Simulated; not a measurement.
# Vibrational modes of Sr

Sr in the hexagonal space group P6₃/mmc. Drawn are two of the zone-centre modes. The arrows give direction and relative size of each atom's displacement. Modes computed with PBEsol by density-functional perturbation theory on 3 × 3 × 1 wavevectors (a plane-wave cutoff of 420 eV and 12 × 12 × 4 k-points), at the computed lattice constants.

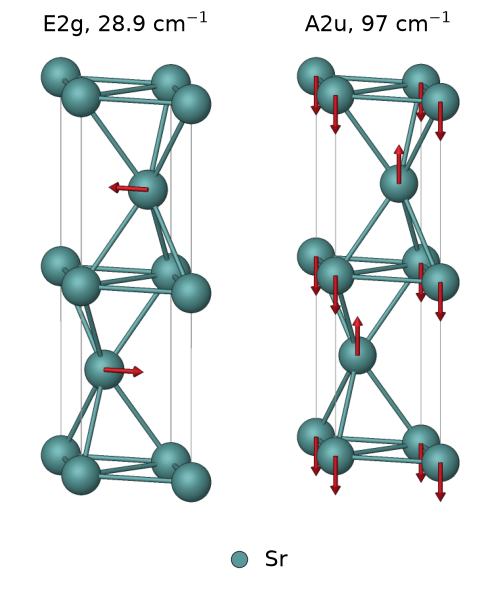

- The E2g mode at 28.9 cm⁻¹ is twofold, so the motion can also point elsewhere.
- The A2u mode at 97 cm⁻¹.

Sr normally takes another structure (Fm3̄m).

The underlying crystal structure is not the ambient form of Sr, or its cell was measured under non-ambient conditions.

Cost of the run (DFPT phonons, PBEsol, Sr, 4 atoms, k-mesh 12×12×4, cutoff 420 eV, q-mesh 3×3×1): 4.7 min of wall time on 2 threads of AMD EPYC 9R45 (Zen 5), shared host.
